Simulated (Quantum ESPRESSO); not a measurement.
# Migration path: V_O in HfO₂

An O vacancy in HfO₂ (P2₁/c), in a supercell of 48 atoms. A path for an O atom between two relaxed sites was found by the nudged elastic band method with three images, the highest of which climbs to the saddle (PBEsol, Quantum ESPRESSO). Points are images; the line only guides the eye.

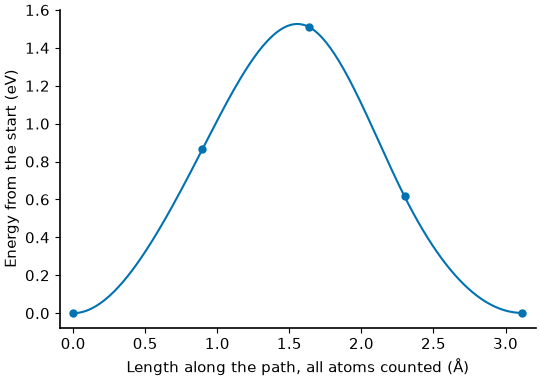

The barrier is 1.51 eV, the same both ways to within 0.01 eV. With an assumed attempt frequency of 10¹³ per second, that means practically no hops at 400 K.

Unless a measurement is named, the values are calculated.

Cost of the run (Quantum ESPRESSO's neb.x, nudged elastic band, PBEsol, Hf16O31, 47 atoms, cutoff 489.8 eV): 37 min of wall time on 4 MPI ranks of Arm Neoverse V1, shared host.

[This study's Quantum ESPRESSO runs used version 7.5.]
